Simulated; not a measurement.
# Run report: P, single-point calculation

- system: P (P1, 8 atoms in the cell)
- method: DFT r2SCAN, scalar-relativistic, plane waves, PAW, no spin polarisation

The structure derives from a Materials Project entry. It belongs to a series of runs on one base structure; here: all atoms moved at random (sigma 0.15 A a component). Figures and captions count atoms from 1; the log counts them from 0 in places.

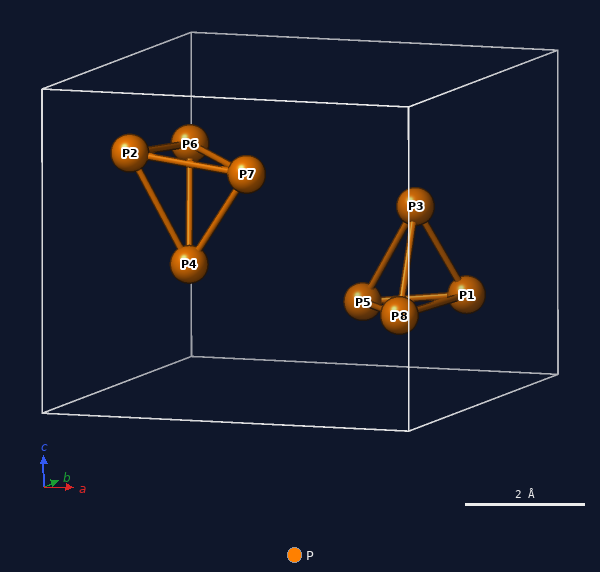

**Figure 1.** The structure as given in the input (ball-and-stick view of the cell of the calculation, seen slightly off an axis; atoms are numbered from 1 in the order of the input). An atom can appear more than once, as a periodic image. Near neighbours in the periodic cell (some may lie outside the picture): P has 3 P at 1.77 to 2.36 Å.

**Input**
```yaml
crystal:
  lattice:
    - [4.8269041647, -4.290370023, 0.0039727382]
    - [4.8269041647, 4.290370023, 0.0039727382]
    - [-0.0191252913, 0.0, 5.5570947015]
  atoms:
    - { symbol: P, position: [0.8155499377, 0.8407885944, 0.263473503] }
    - { symbol: P, position: [0.1644445408, 0.1844621874, 0.7791590733] }
    - { symbol: P, position: [0.7288810034, 0.7118995196, 0.5534923805] }
    - { symbol: P, position: [0.2982350494, 0.252908933, 0.431528947] }
    - { symbol: P, position: [0.5526507369, 0.7909952351, 0.2361951621] }
    - { symbol: P, position: [0.2082520175, 0.4795455393, 0.7592129076] }
    - { symbol: P, position: [0.4675437752, 0.2226871794, 0.7237645065] }
    - { symbol: P, position: [0.7644429391, 0.5167128118, 0.25317352] }
basis:
  ecutwfc: 500
kpoints:
  mp_grid: { grid: [4, 4, 4] }
hamiltonian:
  xc: r2scan
scf:
  occupations: { method: gaussian, width: 0.05 }
output:
  forces: true
  stress: true
  eigenvalues: true
  write_density: true
  write_potential: true
  elf: true
  volumetric_format: npy
```

Machine: 2 threads of AMD EPYC (Zen 2), 64 GiB of memory available, shared host.

Launch command:
```bash
dft run input.yaml --threads 2 --pin off --max-ram 5120MiB --backend cpu --events-out ev --progress --plain --runs-dir out
```

**The program's output**
```
Engine: dft, x86_64-unknown-linux-gnu
Pseudopotentials: kind: paw
Pseudopotential: P, paw, valence charge 5, recommended cutoff 500 eV (meta_gga), P.paw
Functional definition: r2SCAN
  parameter k0 = 0.174
  parameter k1 = 0.065
  parameter a1 = 4.9479
  exchange = r2scan_x(k0 = k0, k1 = k1, a1 = a1)
  correlation = r2scan_c
Crystal: 8 atoms, lattice volume = 230.167 Å³
Basis set: ecut = 500 eV, 5843 PW (Γ), exchange–correlation on 192×192×180 points (64 copies of the dense FFT grid, shifted against one another)
Bands: 28, of which v1, the nominal top of the filled ones, is band 20 counted from 1 (19 counted from 0)
Symmetry: 1 space group operations
Space group: P1 (ITA 1), of the structure as read, at distance tolerance 6.1e-5 Å
k-points: 36 of 64 (time reversal used)
Non-local potential: P, projectors of the file, l = 0: 2, l = 1: 2, l = 2: 2
PAW form: soft (Blöchl's): semilocal exchange-correlation on the pseudo side does not see the compensation charge
PAW frozen core: P, regenerated for the run's functional (the file was generated under x = pbe(κ = 0.804, μ = 0.2195149727645171), c = pbe(β = 0.06672455060314922))
PAW one-centre angular grid: P, 302 points (default); XC on 160 Gauss nodes
Initial density: superposition of atomic densities (neutral atoms: chi_scale 0, normalization atom), corrected by the library's trained network
Initial wavefunctions: pseudopotential atomic-orbital guess
Functional: x = r2scan, c = r2scan; τ floored in thin density (d = 2e-4 eV/Å³)
SCF iter   1: F=—  HF=-6067.841819 eV  |F-HF|=—  |Δ(HF+E_count)|=         —  Δρ=8.60e-3  dr2=2.29e-1  dr2_τ=3.11e-1  ethr=1.77e-3  ⟨swp⟩=11.6  Hψ=7773  notcnv=0
preconditioner: auto → Resta (q_TF=auto, 2.038 Å⁻¹)  ε∞=4.0  [insulator: Δε(μ)=2.701 eV  Ē_g=8.540 eV  σ=0.050 eV  W_gap=1.00  n_scr=30 (ndim 8)  ℏωp=14.7 eV  f_vac=0.014  D(μ)=0.00/eV (n_scr^D=0)  ε∞_Penn≈4.0]
SCF iter   2: F=—  HF=-6067.868275 eV  |F-HF|=—  |Δ(HF+E_count)|=   2.65e-2  Δρ=4.71e-3  dr2=5.71e-2  dr2_τ=9.70e-4  ethr=5.73e-4  ⟨swp⟩=3.1  Hψ=2221  notcnv=0  defer=94
SCF iter   3: F=—  HF=-6067.862685 eV  |F-HF|=—  |Δ(HF+E_count)|=   5.59e-3  Δρ=9.45e-4  dr2=4.47e-3  dr2_τ=1.95e-4  ethr=1.43e-4  ⟨swp⟩=3.4  Hψ=2233  notcnv=0  defer=94
SCF iter   4: F=—  HF=-6067.862973 eV  |F-HF|=—  |Δ(HF+E_count)|=   2.88e-4  Δρ=3.53e-4  dr2=4.17e-4  dr2_τ=1.18e-5  ethr=1.12e-5  ⟨swp⟩=2.1  Hψ=1351  notcnv=0  defer=94
SCF iter   5: F=—  HF=-6067.863215 eV  |F-HF|=—  |Δ(HF+E_count)|=   2.42e-4  Δρ=1.23e-4  dr2=8.21e-5  dr2_τ=2.94e-6  ethr=1.04e-6  ⟨swp⟩=3.7  Hψ=2142  notcnv=0  defer=94
SCF iter   6: F=—  HF=-6067.863279 eV  |F-HF|=—  |Δ(HF+E_count)|=   6.41e-5  Δρ=3.70e-5  dr2=5.01e-6  dr2_τ=3.68e-7  ethr=2.05e-7  ⟨swp⟩=2.1  Hψ=1424  notcnv=0  defer=94
SCF iter   7: F=—  HF=-6067.863281 eV  |F-HF|=—  |Δ(HF+E_count)|=   2.14e-6  Δρ=1.06e-5  dr2=5.26e-7  dr2_τ=1.36e-8  ethr=1.25e-8  ⟨swp⟩=3.1  Hψ=2086  notcnv=0  defer=94
SCF iter   8: F=-6067.863282 eV  HF=-6067.863282 eV  |F-HF|=8.54e-9  |Δ(HF+E_count)|=   2.54e-7  Δρ=3.53e-6  dr2=6.42e-8  dr2_τ=2.43e-9  ethr=2.50e-10  ⟨swp⟩=20.9  Hψ=10652  notcnv=0
SCF 1 converged in 8 iterations: F = -6067.863282 eV  dr2 = 6.42e-8
  greatest PAW one-centre occupation: 0.830 electrons in one spin orbital (limit 2), on the P atom at site 0 (counted from 0), in its partial waves of l = 0
```

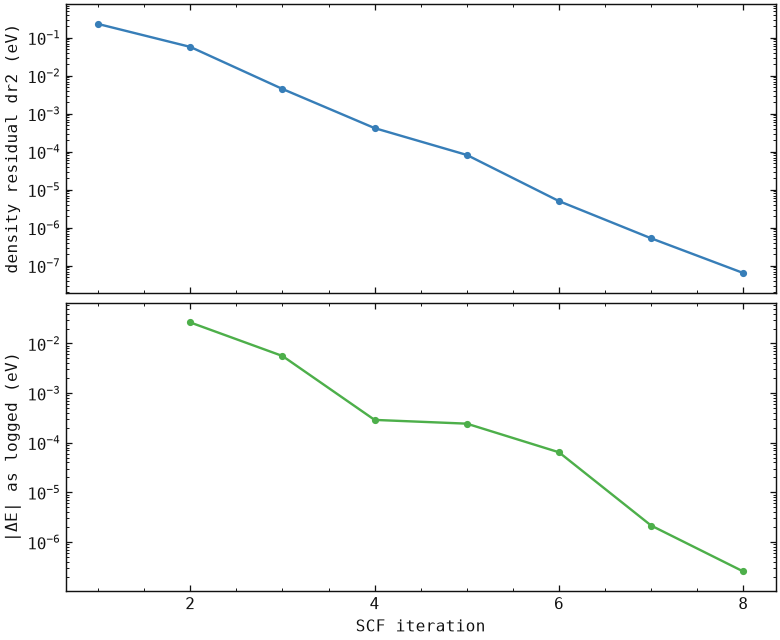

**Figure 2.** Convergence of the self-consistent field: density residual dr2 and size of the energy change against the SCF iteration. The residual falls at every step.

```
SCF converged after 8 iterations
Free energy (F): -6067.863282 eV
Harris-Foulkes:  -6067.863282 eV  (|F-HF|=8.54e-9)
Internal energy: -6067.863282 eV  (E = F + TS)
E sigma→0 (E₀):  -6067.863282 eV
Fermi energy:    3.037445 eV
--- Per-component energies (eV) ---
  E_band       = -152.690488
  E_kinetic    = 580.865395
  E_local      = -1298.775429  (includes V_loc(G=0)·N_el)
  E_nonlocal   = 275.558021
  E_hartree    = 427.685083
  E_xc         = -469.974516
  E_vxc        = -527.128004  (∫ρ·V_xc dr)
  E_paw        = -4608.538759  (= ΣΔE_a)
  E_vpaw       = -64.573947  (= ΣTr[D̂ρ^β])
  E_aug_tail   = 0.000005  (compensation charges beyond the density's cutoff)
  E_vtau       = 25.994162  (kinetic-family band-sum trace: ∫τ·v_τ [+ j·A + Jᵃ·Aᵃ] dr)
  E_ewald      = -973.956343
  E_core_change = -0.726737  (= ΣΔE_core)
  E_smearing   = -0.000000  (= −TS)
  E_closure    = 0.000000  (closes the sum)
  Σ components = -6067.863282   (vs F -6067.863282, Δ=0.00e0)
--- Forces (eV/Å), atoms counted from 1 ---
  atom   1  P     14.74918968    -7.09918729    -3.67831039
  atom   2  P     -6.50260735    -1.33076638     0.44485468
  atom   3  P     -2.52811063     0.44589176     6.06935765
  atom   4  P     -1.46647498     3.35483219    -2.91286084
  atom   5  P    -11.87263816     8.32712276    -1.06816220
  atom   6  P      3.92771491     1.17872329    -1.58884696
  atom   7  P      4.03060673    -3.20538283     4.09779959
  atom   8  P     -0.33772500    -1.67130029    -1.36385852
  max |Σ_I F_I| component: 6.68e-5 eV/Å
--- Stress (GPa, compression-positive) ---
       22.754094      -7.000660      -0.785236
       -7.000661       9.209109      -4.297244
       -0.785236      -4.297244       9.862035
  P = ⅓ Tr σ = 13.9417 GPa (139.417 kbar)
--- Band table (eV; the first three rows and the last of 36) ---
  k-point 0: bands = ["-15.9269", "-14.7669", "-8.2600", "-7.9571", "-7.2678", "-6.0691", "-5.9309", "-5.6833", "-3.2859", "-1.7931", "-1.4531", "-0.9753", "-0.7072", "-0.4299", "-0.2137", "0.0249", "0.2241", "0.8520", "1.2973", "1.6156", "4.4520", "4.5960", "5.3961", "6.0483", "6.3661", "6.3743", "7.0446", "7.2091"]
  k-point 1: bands = ["-15.9191", "-14.7566", "-8.2865", "-7.9969", "-7.3656", "-6.1883", "-5.9192", "-5.7100", "-2.9262", "-1.6349", "-1.3235", "-0.8503", "-0.6810", "-0.4397", "-0.2462", "-0.0074", "0.1236", "0.6762", "1.1890", "1.4960", "4.6776", "5.1393", "5.7799", "6.0972", "6.4519", "6.7182", "6.9268", "7.2249"]
  k-point 2: bands = ["-15.9113", "-14.7461", "-8.3264", "-8.0292", "-7.4513", "-6.2858", "-5.8964", "-5.7363", "-2.5288", "-1.8008", "-1.0357", "-0.8390", "-0.5627", "-0.3862", "-0.3398", "0.0483", "0.2447", "0.4865", "1.0997", "1.3843", "4.8891", "5.3945", "5.6964", "6.0222", "6.3344", "6.6991", "7.2793", "7.3940"]
  k-point 35: bands = ["-15.9064", "-14.7429", "-8.4024", "-7.9865", "-7.4652", "-6.3347", "-6.0076", "-5.7705", "-2.2092", "-1.8049", "-1.0879", "-0.6525", "-0.4304", "-0.2920", "-0.2022", "0.1942", "0.2464", "0.5421", "1.1728", "1.4514", "4.5206", "5.1507", "5.4334", "5.6418", "5.8664", "6.4704", "6.7339", "6.7902"]
```

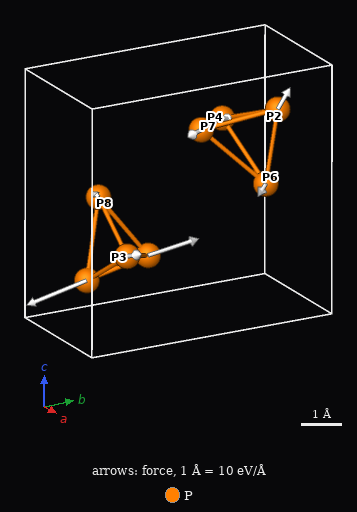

**Figure 3.** Forces on the atoms as white arrows (ball-and-stick view of the cell of the calculation, set on other vectors, seen slightly off an axis; atoms are numbered from 1 in the order of the input). The largest act on P1 (16.78 eV/Å); P5 (14.54 eV/Å); P2 (6.65 eV/Å); P3 (6.59 eV/Å), among others. The geometry is not a stationary point of this energy.

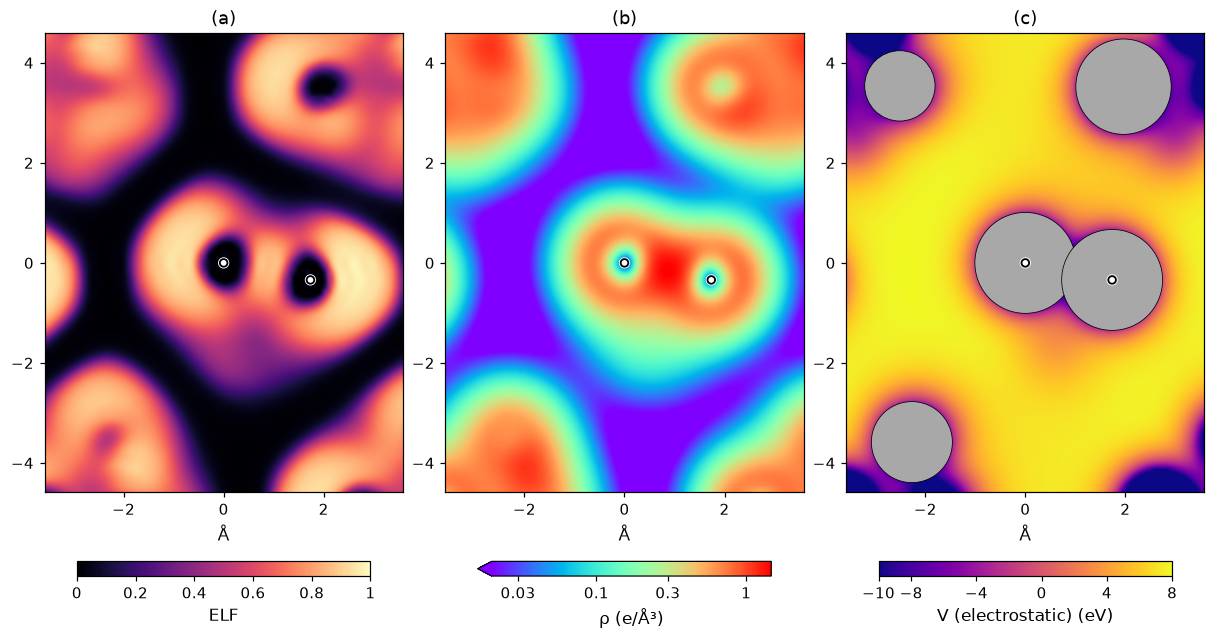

**Figure 4.** (a) ELF; (b) valence electron density; (c) electrostatic potential (local pseudopotential plus Hartree) felt by an electron on the (101) plane of the conventional cell. Circles mark the nuclei in the plane (P). Grey discs, where drawn, cover atomic cores. Atoms in the plane: P. P–P (1.77 Å): ρ at the midpoint is about 1.5 e/Å³, a local maximum along the line; the ELF peaks at about 0.85 between the atoms (a shared electron pair). Away from the nuclei the density in this plane falls to 0.007 e/Å³ at its lowest. Outside the cores the potential energy rises away from the atoms and is highest about 2.4 Å from the nearest atoms; outside the discs it spans about 18 eV, and its zero is arbitrary. Core electrons are frozen (PAW), so the fields are smoothed inside the atomic spheres.

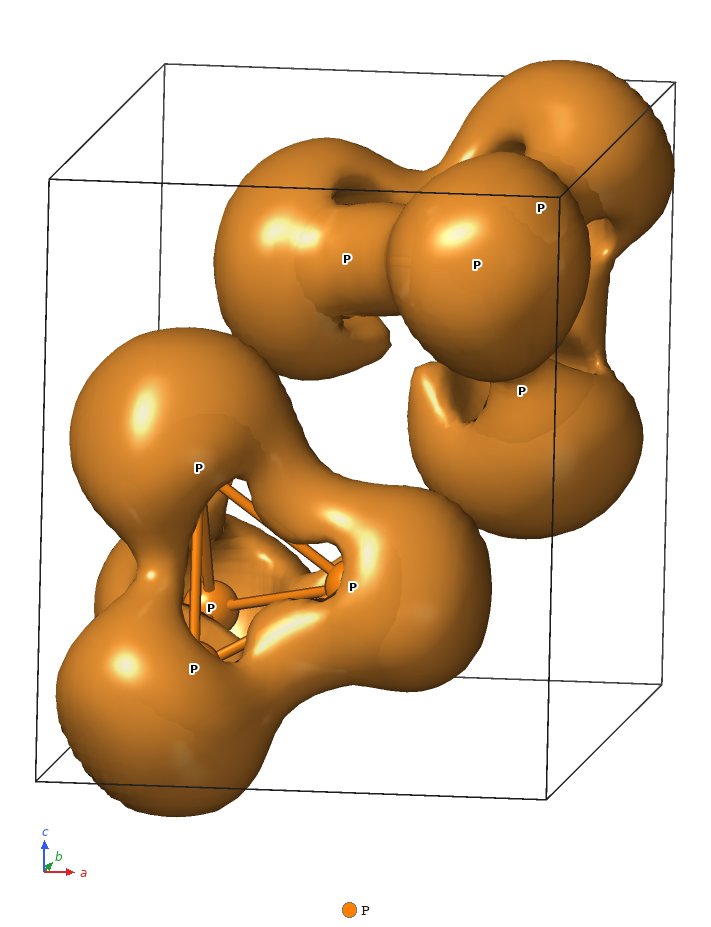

**Figure 5.** Isosurface of the electron localisation function at 0.75 (orange), seen slightly off an axis. Core shells and regions of very low density are left out. Sticks mark near contacts. The outline is the cell set on symmetry axes. Values along the shortest contacts: P–P (1.77 Å): the ELF peaks at about 0.85 between the atoms (localised, shared-pair bonding).

**Results in brief**

```json
{"quantity": "outcome", "value": "converged"}
{"quantity": "space group (tolerance 0.01 Å)", "value": "P1 (1)"}
{"quantity": "electrons treated", "value": "40"}
{"quantity": "free energy", "value": "−6067.8633 eV"}
{"quantity": "Fermi energy", "value": "3.037 eV"}
{"quantity": "gap on the k-point mesh", "value": "2.65 eV"}
{"quantity": "pressure", "value": "13.94 GPa"}
{"quantity": "largest force (length of the vector)", "value": "16.777 eV/Å"}
{"quantity": "wall time", "value": "27 s (CPU time 53 s)"}
{"quantity": "peak memory", "value": "0.89 GiB"}
```
